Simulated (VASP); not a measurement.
## CaNi3: energy above the fitted minimum against volume, fitted and tested on a withheld row

System: CaNi3, 3 Ca and 9 Ni in the cell, space group R-3m. From the study “CaNi3: structure and properties in VASP”.

Method: Birch-Murnaghan fit, LDA; plane waves and PAW (VASP 6.6.1). Only the typed magnetic starts were tried, so the magnetic ground state may differ and with it the other results. No search among competing phases was made, and a listed structure need not be the one stable at ambient conditions. All values are for a static lattice at zero temperature.

Results; the value marked ? is withheld:

```
volume (Å³/atom)  energy above the fitted minimum (eV/atom)
          12.477                                    0.02598
          12.742                                    0.01167
          13.008                                    0.00322
          13.273                                    0.00004
          13.539                                          ?
          13.804                                    0.00737
          14.069                                    0.01688
```

Choose a law, fit it, and give the withheld energy above the fitted minimum (volume = 13.539 Å³/atom).

**Law.** Energy against volume follows the Birch–Murnaghan form, which is a polynomial in the Eulerian strain: third order, a cubic in t = (V/13.273)^(−2/3) − 1. In symbols, E = c0 + c1 t + c2 t² + c3 t³, with energy above the fitted minimum in eV/atom.

**Fit.** Least squares on 6 rows gives c0 = 5.1362e-5, c1 = 0.0544348, c2 = 13.1808 and c3 = 3.83595.

```
volume (Å³/atom)          t  computed       fit  computed − fit
          12.477   0.042092   0.02598  0.025981       -0.000001
          12.742   0.027593   0.01167  0.011669        0.000001
          13.008   0.013536   0.00322  0.003213        0.000007
          13.273          0   0.00004  0.000051       -0.000011
          13.804  -0.025812   0.00737  0.007362        0.000008
          14.069  -0.038084   0.01688  0.016884       -0.000004
```

The slope vanishes at t = -0.002067, so the minimum lies at V = 13.273 × (1 + t)^(−3/2) = 13.31 Å³/atom. There B = V d²E/dV² = (4/9)(1 + t)² (d²E/dt²) / V = 140 GPa.

**Prediction.** At volume = 13.539 Å³/atom, t = -0.013141, so the law predicts 0.001604 eV/atom. The computed value is 0.00160 eV/atom, within one unit of its last digit of the prediction. The row lies between fitted rows, so this is an interpolation. The miss is of the size of the rounding of the printed values.

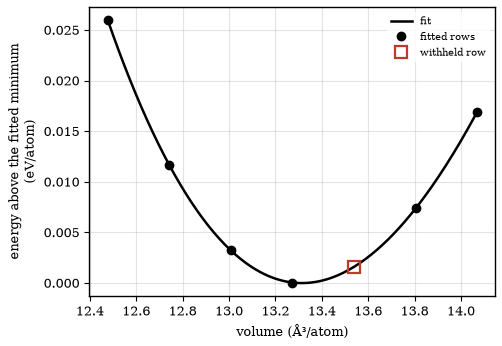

The rows, the fitted law and the withheld row.

Measured cost of this study's runs, whether or not they are used above (VASP, LDA, spin-polarised, CaNi3, 12 atoms, cutoff 400 eV), all on 8 MPI ranks of Intel Xeon 6975P-C (Granite Rapids), shared host:

| run | k-mesh | runs | wall time |
| --- | --- | --- | --- |
| cell relaxation | 5×5×5 | 2 | 1.7 to 5 min each |
| SCF | 5×5×5 | 8 | 53 s to 1.7 min each |
| SCF and bands | 5×5×5 | 1 | 4 min |
| SCF and DOS | 7×7×7 | 1 | 2.6 min |

[Lines on the potential files, build, host, timing and source positions are cut from VASP's logs without a mark.]

[Logs are printed without paths, hosts, clocks, repeated set-up lines and the standing remarks that a program may print on its own settings, such as how far it seeks lower states.]

[Hosts, paths, dates, database ids (printed as entryN), source tags and the programs' standing remarks are cut or masked in the printed files.]

[A measured line is paired with the nearest computed mode of its activity, which favours agreement.]

[In band tables of VASP the shares of atoms and orbitals are scaled to a sum of 1 inside the atoms' spheres.]
